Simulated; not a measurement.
# BeSiH (quartet): one geometry, many settings at distance Si1–H3 = 4.057 Å

What do other methods and options give for BeSiH (quartet) at this geometry, and how long do they take?

Method: the settings change from run to run; program: unnamed code, Gaussian basis.

17 further runs of the same task are left out: 13 that didn't finish, 4 set aside as unsound or not needed. Runs told in other sessions of the task aren't counted.

## Step 1: The system

The geometry derives from a PBE0/def2-TZVP stationary point (not a proven minimum). One bond is set to the value named and the two fragments are kept rigid.

3 atoms, charge 0, spin multiplicity 4.

Atoms are counted from 1 here; the program's logs count them from 0.

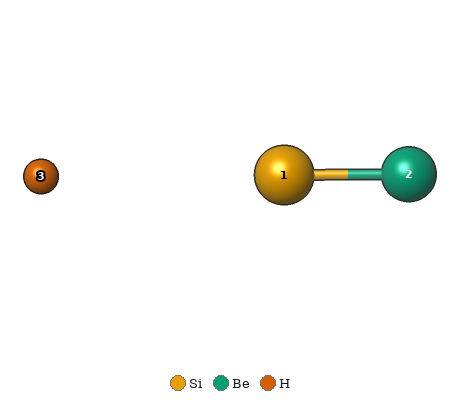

The structure; silicon amber, beryllium teal, hydrogen orange; atoms are numbered from 1 in the order of the file.

## Step 2: CCSD on ROHF/6-31G

in.yaml reads:

```yaml
crystal:
  periodic: [false, false, false]
  atoms:
    - {symbol: Si, position_ang: [0.000000, 0.000000, -0.659267]}
    - {symbol: Be, position_ang: [0.000000, 0.000000, -2.738467]}
    - {symbol: H, position_ang: [0.000000, 0.000000, 3.397733]}
basis:
  gaussian: {orbitals: 6-31G}
magnetization: {spin_polarized: false, initial_magnetization: 3}
correlation: {method: ccsd, electrons: valence}
```

Command:

```bash
$ dft run in.yaml --threads 1 --pin off --events-out ev --progress --plain --max-ram 2393MiB
```

Standard output, shortened:

```text
Functional definition: HF
  name "HF"
  cite "Fock, Z. Phys. 61, 126 (1930) doi:10.1007/BF01340294"
  parent pbe
[...]
298 factors; integrals over basis functions are off by at most 2.3e-4 eV
[...]
mean field -8269.52007863 eV, -303.8992576075 hartree, gradient 8.1e-7 eV, S^2 3.750000; 9 other end points of the search recorded, 0 dependent functions left out
[...]
determinant -8269.52007863 eV, -303.8992576075 hartree, with singles and doubles -8271.83709227 eV, -303.9844062885 hartree
determinant -8269.47349838 eV, -303.8975458151 hartree, with singles and doubles -8271.05998826 eV, -303.9558482428 hartree
determinant -8267.89098931 eV, -303.8393896793 hartree, with singles and doubles -8269.47989743 eV, -303.8977809758 hartree
determinant -8267.52844203 eV, -303.8260663126 hartree, with singles and doubles -8269.79640984 eV, -303.9094125924 hartree
determinant -8266.69310832 eV, -303.7953683650 hartree, with singles and doubles -8268.46837118 eV, -303.8606080719 hartree
determinant -8268.91439364 eV, -303.8769990949 hartree, with singles and doubles -8271.86100696 eV, -303.9852851370 hartree
determinant -8268.91439364 eV, -303.8769990949 hartree, with singles and doubles -8271.85657900 eV, -303.9851224126 hartree
determinant -8269.52007863 eV, -303.8992576075 hartree, with singles and doubles -8271.84007576 eV, -303.9845159296 hartree
unrestricted determinant -8270.29064222 eV, -303.9275752973 hartree, S^2 4.5723
5 core orbitals not correlated, not the lowest: weight in the atoms' cores, before any rotation towards them, 1.000 or more for the frozen orbitals, at most 0.000 for the correlated occupied ones
reference -8269.52007863 eV, -303.8992576075 hartree; 6, 3 occupied and 13, 16 virtual orbitals, 298 factors
second order -1.63727664 eV of doubles, -0.03465292 eV of singles
cycle   1  -2.31999833 eV  change   -1.2e-6 eV  update   5.6e-6
WARN: the results are in doubt because among natural orbitals full CI differs from the method by -0.115 eV
Total energy: -8271.84007695 eV, -303.9845159734 hartree
In doubt: among natural orbitals full CI differs from the method by -0.115 eV
```

Wall time 1.2 s (1 thread of Arm Neoverse V1, shared host).

From the report: correlation -2.3200 eV; T1 0.053; largest double amplitude 0.22. Mind the lines of doubt at the end of the log.

## Step 3: MP2 on ROHF/cc-pVDZ

Edit in.yaml of step 2 so:

```diff
@@ -7,4 +7,5 @@
 basis:
-  gaussian: {orbitals: 6-31G}
+  gaussian: {orbitals: cc-pVDZ}
 magnetization: {spin_polarized: false, initial_magnetization: 3}
-correlation: {method: ccsd, electrons: valence}
+correlation: {method: mp2, electrons: outside_noble_gas}
+accuracy: high
```

Same command.

Standard output, shortened:

```text
Functional definition: HF
  name "HF"
  cite "Fock, Z. Phys. 61, 126 (1930) doi:10.1007/BF01340294"
  parent pbe
[...]
689 factors; integrals over basis functions are off by at most 3.3e-9 eV
[...]
mean field -8270.44207784 eV, -303.9331404536 hartree, gradient 6.7e-8 eV, S^2 3.750000; 8 other end points of the search recorded, 0 dependent functions left out
unrestricted determinant -8271.08279939 eV, -303.9566865362 hartree, S^2 4.5430
6 core orbitals not correlated: weight in the atoms' cores, before any rotation towards them, 1.000 or more for the frozen orbitals, at most 0.000 for the correlated occupied ones
reference -8270.44207784 eV, -303.9331404536 hartree; 5, 2 occupied and 26, 29 virtual orbitals, 689 factors
second order -2.70267165 eV of doubles, -0.05623424 eV of singles
Total energy: -8273.20098373 eV, -304.0345283752 hartree
```

It took 0.72 s on 1 thread of Arm Neoverse V1, shared host.

## Step 4: CASCI(7,6)/6-31G*

Edit in.yaml of step 3 so:

```diff
@@ -7,5 +7,4 @@
 basis:
-  gaussian: {orbitals: cc-pVDZ}
+  gaussian: {orbitals: "6-31G*", point_charges: [{charge: -0.50, position_ang: [2.753, -0.387, -0.987]}]}
 magnetization: {spin_polarized: false, initial_magnetization: 3}
-correlation: {method: mp2, electrons: outside_noble_gas}
-accuracy: high
+correlation: {active_space: {window: {electrons: 7, orbitals: 6}, fixed_orbitals: true}}
```

Same command.

Standard output:

```text
Functional definition: HF
  name "HF"
  cite "Fock, Z. Phys. 61, 126 (1930) doi:10.1007/BF01340294"
  parent pbe
  exchange = exact_x
  correlation = 0
339 factors; integrals over basis functions are off by at most 7.1e-4 eV
mean field evaluation 1: about -8269.1398 eV, gradient 6.9e0 eV
mean field evaluation 2: about -8269.1904 eV, gradient 7.0e0 eV
mean field evaluation 4: about -8269.6828 eV, gradient 2.8e0 eV
mean field evaluation 8: about -8269.8265 eV, gradient 4.8e-1 eV
mean field evaluation 16: about -8269.8421 eV, gradient 1.7e-1 eV
mean field evaluation 32: about -8270.2691 eV, gradient 8.6e-1 eV
mean field evaluation 64: about -8270.3484 eV, gradient 2.7e-1 eV
mean field evaluation 96: about -8270.1396 eV, gradient 7.0e-1 eV
mean field -8270.34985747 eV, -303.9297514174 hartree, gradient 1.8e-6 eV, S^2 3.750000; 11 other end points of the search recorded, 0 dependent functions left out
reference -8270.34985747 eV, -303.9297514174 hartree; 11, 8 occupied and 25, 28 virtual orbitals, 339 factors
state -8270.50180635 eV, -303.9353354358 hartree
Total energy: -8270.50180635 eV, -303.9353354358 hartree
```

Run time: 0.45 s. Hardware: 1 thread of Arm Neoverse V1, shared host.

From the report: 90 determinants; active occupations 1.99, 1.94, 1.00, 1.00, 1.00, 0.07.

## Step 5: CASSCF(7,7)/6-31G

in.yaml reads:

```yaml
crystal:
  periodic: [false, false, false]
  atoms:
    - {symbol: Si, position_ang: [0.000000, 0.000000, -0.659267]}
    - {symbol: Be, position_ang: [0.000000, 0.000000, -2.738467]}
    - {symbol: H, position_ang: [0.000000, 0.000000, 3.397733]}
basis:
  gaussian: {orbitals: 6-31G}
magnetization: {spin_polarized: false, initial_magnetization: 3}
correlation: {active_space: {window: {electrons: 7, orbitals: 7}}}
output: {forces: true}
```

The command is unchanged.

Standard output, shortened:

```text
Functional definition: HF
  name "HF"
  cite "Fock, Z. Phys. 61, 126 (1930) doi:10.1007/BF01340294"
  parent pbe
[...]
298 factors; integrals over basis functions are off by at most 2.3e-4 eV
[...]
mean field -8269.52007863 eV, -303.8992576075 hartree, gradient 8.1e-7 eV, S^2 3.750000; 6 other end points of the search recorded, 0 dependent functions left out
reference -8269.52007863 eV, -303.8992576075 hartree; 11, 8 occupied and 13, 16 virtual orbitals, 298 factors
state -8270.79732866 eV, -303.9461956803 hartree
[...]
Total energy: -8270.79732866 eV, -303.9461956803 hartree
Atom 0 at     0.000000     0.000000    -0.659267 Å, force     0.000000     0.000000     1.242791 eV/Å
Atom 1 at     0.000000     0.000000    -2.738467 Å, force    -0.000000    -0.000000    -1.249491 eV/Å
Atom 2 at     0.000000     0.000000     3.397733 Å, force    -0.000000     0.000000     0.006700 eV/Å
Dipole moment:    -0.000000     0.000000    -0.262101 e Å
```

Wall time 1 s (1 thread of Arm Neoverse V1, shared host).

From the report: 441 determinants; active occupations 1.99, 1.72, 1.00, 1.00, 0.98, 0.27, 0.05.

## Step 6: BCCD(T) on ROHF/aug-cc-pVDZ

Edit in.yaml of step 5 so:

```diff
@@ -7,5 +7,5 @@
 basis:
-  gaussian: {orbitals: 6-31G}
+  gaussian: {orbitals: aug-cc-pVDZ}
 magnetization: {spin_polarized: false, initial_magnetization: 3}
-correlation: {active_space: {window: {electrons: 7, orbitals: 7}}}
-output: {forces: true}
+correlation: {method: bccd_t, electrons: valence}
+scf: {lower_state_search: off}
```

Launched as before.

Standard output, shortened:

```text
Functional definition: HF
  name "HF"
  cite "Fock, Z. Phys. 61, 126 (1930) doi:10.1007/BF01340294"
  parent pbe
[...]
573 factors; integrals over basis functions are off by at most 9.3e-4 eV
[...]
mean field -8270.48287971 eV, -303.9346398945 hartree, gradient 3.3e-6 eV, S^2 3.750000; 0 other end points of the search recorded, 0 dependent functions left out
5 core orbitals not correlated, not the lowest: weight in the atoms' cores, before any rotation towards them, 1.000 or more for the frozen orbitals, at most 0.000 for the correlated occupied ones
reference -8270.48287971 eV, -303.9346398945 hartree; 6, 3 occupied and 48, 51 virtual orbitals, 573 factors
second order -2.81536437 eV of doubles, -0.05975255 eV of singles
cycle   1  -3.33544093 eV  change   -4.6e-1 eV  update   8.9e-2
[...]
cycle  18  -3.58638322 eV  change    8.4e-7 eV  update   1.0e-5
perturbative correction -0.22965700 eV, -0.0084397392 hartree
Total energy: -8274.29891993 eV, -304.0748767861 hartree
Checks for a lower state left out: stability, starts, cluster_reference, orbital_swaps, neighbouring_geometries, increment
```

It took 2.2 s on 1 thread of Arm Neoverse V1, shared host.

From the report: correlation -3.8160 eV; largest double amplitude 0.15.

## Step 7: NEVPT2(3,5)/STO-3G

Edit in.yaml of step 6 so:

```diff
@@ -7,5 +7,4 @@
 basis:
-  gaussian: {orbitals: aug-cc-pVDZ}
+  gaussian: {orbitals: STO-3G}
 magnetization: {spin_polarized: false, initial_magnetization: 3}
-correlation: {method: bccd_t, electrons: valence}
-scf: {lower_state_search: off}
+correlation: {method: sc_nevpt2, electrons: valence, active_space: {window: {electrons: 3, orbitals: 5}, states: [{multiplicity: 4, weights: [1, 1, 0.5]}], root: 0}}
```

Same command.

Standard output, shortened:

```text
Functional definition: HF
  name "HF"
  cite "Fock, Z. Phys. 61, 126 (1930) doi:10.1007/BF01340294"
  parent pbe
[...]
228 factors; integrals over basis functions are off by at most 9.1e-8 eV
[...]
mean field -8173.01857476 eV, -300.3528927514 hartree, gradient 2.9e-6 eV, S^2 3.750000; 10 other end points of the search recorded, 0 dependent functions left out
reference -8173.01857476 eV, -300.3528927514 hartree; 11, 8 occupied and 4, 7 virtual orbitals, 228 factors
state -8172.98422429 eV, -300.3516303951 hartree
state -8172.97902888 eV, -300.3514394671 hartree
state -8171.77944534 eV, -300.3073555852 hartree
state -8172.98422429 eV, -300.3516303951 hartree; corrected -8173.85460808 eV, -300.3836164093 hartree
state -8172.97902888 eV, -300.3514394671 hartree; corrected -8173.81351692 eV, -300.3821063368 hartree
state -8171.77944534 eV, -300.3073555852 hartree; corrected -8173.30812797 eV, -300.3635336358 hartree
Total energy: -8173.85460808 eV, -300.3836164093 hartree
```

It took 0.39 s on 1 thread of Arm Neoverse V1, shared host.

From the report: 2 determinants; active occupations (of the averaged states) 1.00, 0.80, 0.60, 0.55, 0.05.

## Step 8: CCSD(T) on ROHF/cc-pVDZ

in.yaml reads:

```yaml
crystal:
  periodic: [false, false, false]
  atoms:
    - {symbol: Si, position_ang: [0.000000, 0.000000, -0.659267]}
    - {symbol: Be, position_ang: [0.000000, 0.000000, -2.738467]}
    - {symbol: H, position_ang: [0.000000, 0.000000, 3.397733]}
basis:
  gaussian: {orbitals: cc-pVDZ}
magnetization: {spin_polarized: false, initial_magnetization: 3}
correlation: {method: ccsd_t, electrons: outside_noble_gas}
output: {forces: true}
```

Launched as before.

Standard output, shortened:

```text
Functional definition: HF
  name "HF"
  cite "Fock, Z. Phys. 61, 126 (1930) doi:10.1007/BF01340294"
  parent pbe
[...]
360 factors; integrals over basis functions are off by at most 1.0e-3 eV
[...]
mean field -8270.44204760 eV, -303.9331393422 hartree, gradient 2.7e-6 eV, S^2 3.750000; 11 other end points of the search recorded, 0 dependent functions left out
[...]
determinant -8270.44204760 eV, -303.9331393422 hartree, with singles and doubles -8273.91604536 eV, -304.0608064054 hartree
determinant -8270.38651763 eV, -303.9310986537 hartree, with singles and doubles -8273.26357242 eV, -304.0368284671 hartree
determinant -8270.22350389 eV, -303.9251080093 hartree, with singles and doubles -8273.72946535 eV, -304.0539497164 hartree
determinant -8268.71075202 eV, -303.8695154032 hartree, with singles and doubles -8271.60492244 eV, -303.9758742045 hartree
[...]
unrestricted determinant -8271.08275986 eV, -303.9566850836 hartree, S^2 4.5430
6 core orbitals not correlated: weight in the atoms' cores, before any rotation towards them, 1.000 or more for the frozen orbitals, at most 0.000 for the correlated occupied ones
reference -8270.44204760 eV, -303.9331393422 hartree; 5, 2 occupied and 26, 29 virtual orbitals, 360 factors
second order -2.70264149 eV of doubles, -0.05623540 eV of singles
cycle   1  -3.47903438 eV  change   -4.8e-8 eV  update   4.2e-6
[...]
cycle   8  -3.47903246 eV  change    7.2e-9 eV  update   2.8e-7
perturbative correction -0.22728229 eV, -0.0083524700 hartree
[...]
Total energy: -8274.14836234 eV, -304.0693438969 hartree
Atom 0 at     0.000000     0.000000    -0.659267 Å, force     0.000000     0.000000     0.793841 eV/Å
Atom 1 at     0.000000     0.000000    -2.738467 Å, force    -0.000000    -0.000000    -0.795763 eV/Å
Atom 2 at     0.000000     0.000000     3.397733 Å, force     0.000000    -0.000000     0.001922 eV/Å
Dipole moment:     0.000000    -0.000000    -0.268540 e Å
```

It took 4 s on 1 thread of Arm Neoverse V1, shared host.

From the report: correlation -3.7063 eV; T1 0.046; largest double amplitude 0.19.

## Step 9: CASSCF(7,6)/6-31G

Edit in.yaml of step 8 so:

```diff
@@ -7,5 +7,4 @@
 basis:
-  gaussian: {orbitals: cc-pVDZ}
+  gaussian: {orbitals: 6-31G}
 magnetization: {spin_polarized: false, initial_magnetization: 3}
-correlation: {method: ccsd_t, electrons: outside_noble_gas}
-output: {forces: true}
+correlation: {active_space: {window: {electrons: 7, orbitals: 6}}}
```

The command is unchanged.

Standard output:

```text
Functional definition: HF
  name "HF"
  cite "Fock, Z. Phys. 61, 126 (1930) doi:10.1007/BF01340294"
  parent pbe
  exchange = exact_x
  correlation = 0
298 factors; integrals over basis functions are off by at most 2.3e-4 eV
mean field evaluation 1: about -8268.9455 eV, gradient 7.1e0 eV
mean field evaluation 2: about -8268.9494 eV, gradient 7.1e0 eV
mean field evaluation 4: about -8269.4482 eV, gradient 2.1e0 eV
mean field evaluation 8: about -8269.5192 eV, gradient 1.4e-1 eV
mean field evaluation 16: about -8269.4312 eV, gradient 1.8e0 eV
mean field evaluation 32: about -8269.4578 eV, gradient 1.2e0 eV
mean field -8269.52007863 eV, -303.8992576075 hartree, gradient 8.1e-7 eV, S^2 3.750000; 6 other end points of the search recorded, 0 dependent functions left out
reference -8269.52007863 eV, -303.8992576075 hartree; 11, 8 occupied and 13, 16 virtual orbitals, 298 factors
state -8270.44632251 eV, -303.9332964424 hartree
Total energy: -8270.44632251 eV, -303.9332964424 hartree
```

It took 0.34 s on 1 thread of Arm Neoverse V1, shared host.

From the report: 90 determinants; active occupations 2.00, 1.64, 1.00, 1.00, 1.00, 0.36.

## Step 10: MRCISD+Q(3,4)/6-31G

Edit in.yaml of step 9 so:

```diff
@@ -9,2 +9,2 @@
 magnetization: {spin_polarized: false, initial_magnetization: 3}
-correlation: {active_space: {window: {electrons: 7, orbitals: 6}}}
+correlation: {method: fic_mrcisd_q, electrons: valence, active_space: {window: {electrons: 3, orbitals: 4}, states: [{multiplicity: 4, weights: [1, 1]}]}}
```

Same command.

Standard output, shortened:

```text
Functional definition: HF
  name "HF"
  cite "Fock, Z. Phys. 61, 126 (1930) doi:10.1007/BF01340294"
  parent pbe
[...]
486 factors; integrals over basis functions are off by at most 1.4e-7 eV
[...]
mean field -8269.52012957 eV, -303.8992594797 hartree, gradient 8.0e-7 eV, S^2 3.750000; 6 other end points of the search recorded, 0 dependent functions left out
reference -8269.52012957 eV, -303.8992594797 hartree; 11, 8 occupied and 13, 16 virtual orbitals, 486 factors
state -8269.47323018 eV, -303.8975359587 hartree
state -8269.47323018 eV, -303.8975359587 hartree
contracted CI cycle   1: correlation 0.00000000 eV, 0.0000000000 hartree, residual 6.53e0 eV
contracted CI cycle   2: correlation -1.38193669 eV, -0.0507852366 hartree, residual 1.55e0 eV
contracted CI cycle   3: correlation -1.49275414 eV, -0.0548577029 hartree, residual 7.90e-1 eV
contracted CI cycle   4: correlation -1.51922927 eV, -0.0558306458 hartree, residual 3.48e-1 eV
[...]
contracted CI cycle   7: correlation -1.79206031 eV, -0.0658570017 hartree, residual 3.39e-2 eV
contracted CI cycle   8: correlation -1.79211019 eV, -0.0658588347 hartree, residual 1.53e-2 eV
contracted CI cycle   9: correlation -1.79211997 eV, -0.0658591942 hartree, residual 8.23e-3 eV
contracted CI cycle  10: correlation -1.79212246 eV, -0.0658592857 hartree, residual 4.31e-3 eV
contracted CI cycle  11: correlation -1.79212326 eV, -0.0658593149 hartree, residual 2.63e-3 eV
contracted CI cycle  12: correlation -1.79212355 eV, -0.0658593256 hartree, residual 1.43e-3 eV
state -8269.18234551 eV, -303.8868461445 hartree; corrected -8271.14361846 eV, -303.9589215958 hartree
state -8269.27740321 eV, -303.8903394504 hartree; corrected -8272.33012304 eV, -304.0025248348 hartree
state -8269.18234551 eV, -303.8868461445 hartree; corrected -8271.14361846 eV, -303.9589215958 hartree
WARN: the results are in doubt because another end's mean lies 0.243 eV lower, and its corrected mean 0.597 eV higher
Total energy: -8271.73687075 eV, -303.9807232153 hartree
In doubt: another end's mean lies 0.243 eV lower, and its corrected mean 0.597 eV higher
```

Wall time 1.4 s (1 thread of Arm Neoverse V1, shared host).

From the report: 2 determinants; active occupations (of the averaged states) 1.00, 1.00, 0.50, 0.50. The program marks this result as in doubt; its last lines say why.

## Step 11: The runs in one table

Where basis and cores are those of an earlier FCI/6-31G run (-8272.0032 eV), and the records show the same count of frozen orbitals and kind of state, the miss against it is given; a blank cell means that this couldn't be shown. † marks a result that the program doubts.

```tsv
level	correlated	functions	energy (eV)	from FCI (meV)	time
CCSD on ROHF/6-31G †	valence	24	-8271.8401		1.2 s
MP2 on ROHF/cc-pVDZ	outside noble gas	37	-8273.2010		0.72 s
CASCI(7,6)/6-31G* (beside a point charge)		36	-8270.5018		0.45 s
CASSCF(7,7)/6-31G		24	-8270.7973	1205.8	1 s
BCCD(T) on ROHF/aug-cc-pVDZ	valence	59	-8274.2989		2.2 s
NEVPT2(3,5)/STO-3G (lowest root of an average)	valence	15	-8173.8546		0.39 s
CCSD(T) on ROHF/cc-pVDZ	outside noble gas	37	-8274.1484		4 s
CASSCF(7,6)/6-31G		24	-8270.4463	1556.8	0.34 s
MRCISD+Q(3,4)/6-31G (mean of several states) †	valence	24	-8271.7369		1.4 s
```

## Step 12: Results

| quantity | value |
| --- | --- |
| runs | 9 |
| quickest | CASSCF(7,6)/6-31G, 0.34 s |
| slowest | CCSD(T) on ROHF/cc-pVDZ, 4 s |

What this shows: Total energies in different bases, with other cores or another treatment of relativity can't be set against each other. CCSD(T) on ROHF/cc-pVDZ took 12 times as long as CASSCF(7,6)/6-31G; the jobs differ in more than the method. Hartree-Fock, CASSCF and CASCI lack dynamic correlation by design.
